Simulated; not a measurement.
# TiO2 (Anatase, I4_1/amd): modes against biaxial strain in the (001) plane, that of a and b, part 4 of 4

Aim: how do the optical modes of TiO2 (Anatase, I4_1/amd) shift and split under this strain?

DFT PBEsol, scalar-relativistic, plane waves, PAW; PAW set soft_1.

So far, mean high-frequency dielectric constant: step 4 (zone-centre response at rest) 6.66; step 6 (biaxial strain 4 %) 6.77.

**8. Zone-centre modes of the member: biaxial strain of -4 % in the (001) plane, that of a and b (continued)**

Without the LO-TO term. Patterns of degenerate modes are one choice out of their space. The modes at Γ (shares of kinetic energy by element, %):

| mode | frequency (cm⁻¹) | symmetry | O % | Ti % |
| --- | --- | --- | --- | --- |
| 1 | 0.0 | acoustic | 40 | 60 |
| 2 | 0.0 | acoustic | 40 | 60 |
| 3 | 0.0 | acoustic | 40 | 60 |
| 4 | 113.0 | Eg | 100 | 0 |
| 5 | 113.0 | Eg | 100 | 0 |
| 6 | 192.5 | Eg | 3 | 97 |
| 7 | 192.5 | Eg | 3 | 97 |
| 8 | 267.5 | Eu | 74 | 26 |
| 9 | 267.5 | Eu | 74 | 26 |
| 10 | 327.7 | A2u | 60 | 40 |
| 11 | 363.1 | B1g | 13 | 87 |
| 12 | 500.6 | B1g | 87 | 13 |
| 13 | 500.9 | Eu | 86 | 14 |
| 14 | 500.9 | Eu | 86 | 14 |
| 15 | 517.7 | A1g | 100 | 0 |
| 16 | 522.5 | B2u | 100 | 0 |
| 17 | 709.1 | Eg | 97 | 3 |
| 18 | 709.1 | Eg | 97 | 3 |

Transverse modes. Infrared lines, with heights relative to the strongest:

| position (cm⁻¹) | lines merged | relative intensity |
| --- | --- | --- |
| 113 | 1 | 0.0 |
| 192 | 1 | 0.0 |
| 268 | 1 | 25 |
| 328 | 1 | 34 |
| 363 | 1 | 0.0 |
| 501 | 2 | 100 |
| 518 | 1 | 0.0 |
| 522 | 1 | 0.0 |
| 709 | 1 | 0.0 |

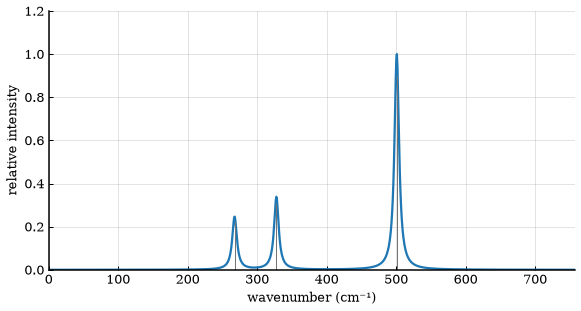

The infrared spectrum, broadened with Lorentzians of width 8 cm⁻¹; bars mark the lines.

Without the LO-TO term the lowest optical mode is real, 113 cm⁻¹, and the highest lies at 709.1 cm⁻¹.

Between step 4 and this run (biaxial strain -4 %) the value for the mean high-frequency dielectric constant moves from 6.66 to 6.46 (-3 %).

**9. The series together**

The members are set side by side, also those not shown above.

Stress is positive in compression; energies are extrapolated to zero smearing, and E0 is that at rest; the axis is the normal of the plane; imaginary frequencies occur in the series; the edges not held and the atoms are relaxed in each cell. State of the crystal along the series:

| strain (%) | in-plane stress (GPa) | free strain along c (%) | E - E0 (meV/atom) | gap on mesh (eV) | ε∞ along the axis | ε∞ across the axis, mean | ε0 along the axis | ε0 across the axis, mean | largest Born charge in size, a third of the trace (e) | top mode with the field, highest of q along x, y and z (cm⁻¹) |
| --- | --- | --- | --- | --- | --- | --- | --- | --- | --- | --- |
| -4 | 10.64 | 6.91 | 30.84 | 2.537 | 6.002 | 6.69 | 26.62 | 31.09 | 6.099 | 913.7 |
| -3 | 8.007 | 5.097 | 17.37 | 2.468 | 6.07 | 6.74 | 27.82 | 35.52 | 6.161 | 897.9 |
| -2 | 5.4 | 3.32 | 7.773 | 2.34 | 6.138 | 6.785 | 28.71 | 41.34 | 6.212 | 881 |
| -1 | 2.745 | 1.611 | 1.953 | 2.222 | 6.208 | 6.823 | 29.19 | 49.36 | 6.251 | 862.4 |
| 0 | -9.64e-4 | 0 | 0 | 2.115 | 6.279 | 6.852 | 29.17 | 61.27 | 6.274 | 841.8 |
| 1 | -2.873 | -1.465 | 2.003 | 2.023 | 6.35 | 6.872 | 28.72 | 81.63 | 6.284 | 819 |
| 2 | -5.82 | -2.774 | 8.094 | 1.944 | 6.42 | 6.882 | 27.93 | 126.4 | 6.282 | 794.1 |
| 3 | -8.767 | -3.925 | 18.3 | 1.878 | 6.487 | 6.884 | 26.95 | 317.9 | 6.271 | 767.6 |
| 4 | -11.63 | -4.927 | 32.55 | 1.824 | 6.551 | 6.877 | - | - | 6.252 | 740 |

Without the LO-TO term; optical modes are counted from below at rest and tracked from member to member by their patterns, and modes that stay within 0.3 cm⁻¹ of each other stand once; labels, where given, are those at rest; imaginary frequencies occur in the series; the edges not held and the atoms are relaxed in each cell. Optical modes along the series:

| strain (%) | optical mode 1 Eg (cm⁻¹) | optical mode 2 Eg (cm⁻¹) | optical mode 3 Eu (cm⁻¹) | optical mode 4 A2u (cm⁻¹) | optical mode 5 B1g (cm⁻¹) | optical mode 6 Eu (cm⁻¹) | optical mode 7 B1g (cm⁻¹) | optical mode 8 A1g (cm⁻¹) | optical mode 9 B2u (cm⁻¹) | optical mode 10 Eg (cm⁻¹) |
| --- | --- | --- | --- | --- | --- | --- | --- | --- | --- | --- |
| -4 | 192.5 | 113 | 267.5 | 327.7 | 363.1 | 500.9 | 500.6 | 517.7 | 522.5 | 709.1 |
| -3 | 180 | 130.3 | 263.4 | 324.2 | 368 | 478.4 | 493.9 | 514.8 | 525.2 | 687 |
| -2 | 166.2 | 144.6 | 256.1 | 323.1 | 370.3 | 457 | 490.4 | 512.8 | 528.6 | 664.6 |
| -1 | 150.8 | 157.3 | 244.8 | 324.6 | 371.5 | 436.8 | 489.4 | 511.9 | 532.9 | 642 |
| 0 | 133.9 | 168.3 | 227.8 | 329.2 | 373 | 418.4 | 490 | 512.4 | 538 | 619 |
| 1 | 113.7 | 178.3 | 202.6 | 336.7 | 375.6 | 402.3 | 491.5 | 514.4 | 544.1 | 596 |
| 2 | 87.4 | 187.1 | 165 | 346.6 | 379.6 | 388.8 | 493.4 | 517.7 | 551 | 573.1 |
| 3 | 44.3 | 194.6 | 104.2 | 358.3 | 384.3 | 378.2 | 495.4 | 522.2 | 558.5 | 550.7 |
| 4 | -64.67 | 200.6 | -85.56 | 371.3 | 389.2 | 369.8 | 497.4 | 527.7 | 566.5 | 529.1 |

Value and slope at zero strain of a cubic (a lower polynomial where under five rows exist) through the rows within 2 % of rest. Slopes at rest:

| mode | frequency (cm⁻¹) | shift per percent of strain (cm⁻¹) | shift per GPa of compressive stress (cm⁻¹) |
| --- | --- | --- | --- |
| optical mode 2 Eg | 168.4 | 10.49 | -3.73 |
| optical mode 4 A2u | 329.3 | 6.05 | -2.15 |
| optical mode 5 B1g | 373 | 2.02 | -0.72 |
| optical mode 6 Eu | 418.4 | -17.33 | 6.17 |
| optical mode 7 B1g | 490 | 1.19 | -0.42 |
| optical mode 8 A1g | 512.4 | 1.22 | -0.43 |
| optical mode 9 B2u | 538 | 5.62 | -2 |
| optical mode 10 Eg | 619 | -23.02 | 8.19 |

**10. Outcome**

- members: 9
- highest optical mode at the zone centre (no LO-TO term), at rest: 619.0 cm⁻¹
- biaxial modulus in the (001) plane, that of a and b: 281 GPa
- optical mode 7 B1g, shift per percent: 1.19 cm⁻¹
- optical mode 8 A1g, shift per percent: 1.22 cm⁻¹
- optical mode 9 B2u, shift per percent: 5.62 cm⁻¹
- optical mode 10 Eg, shift per percent: -23.02 cm⁻¹

The stress changes by 2.81 GPa for each percent, a biaxial modulus of 281 GPa in the (001) plane, that of a and b. For each percent the free edge responds with -1.54 %. Within 2 % of rest several modes bend away from a straight line, so single slopes hold only near rest. The fastest shift in the table of slopes is -23.0 cm⁻¹ for each percent (optical mode 10 Eg), or 8.2 cm⁻¹ for each GPa of compressive stress. For small strain, the measured shift of a line that Raman or infrared light can see, divided by its slope, estimates the stress, if the state of stress is of this kind. For infrared-active modes these slopes hold for the transverse lines; longitudinal ones carry the field and shift otherwise. A mode is imaginary at strain (%) 4, where this structure is not a minimum. These are harmonic frequencies at zero temperature: anharmonic shifts, linewidths and thermal expansion are left out. The PAW files were made for PBE; the program adapts parts of them to the functional of the run, but their partial waves stay those of PBE, an approximation that was not tested in this session. Only the zone centre was solved, so an instability at another wavevector cannot show here.

Wall times in the study that this comes from, which may hold more runs than are used here (PBEsol, TiO2, 6 atoms, k-mesh 12×12×12, cutoff 420 eV), all on 4 threads of Arm Neoverse V1, shared host:

| run | runs | wall time |
| --- | --- | --- |
| cell relaxation | 6 | 36 to 47 s each |
| DFPT phonons | 7 | 9.4 to 11 min each |

[Hosts, paths, dates, database ids (printed as entryN), source tags and the programs' standing remarks are cut or masked in the printed files.]
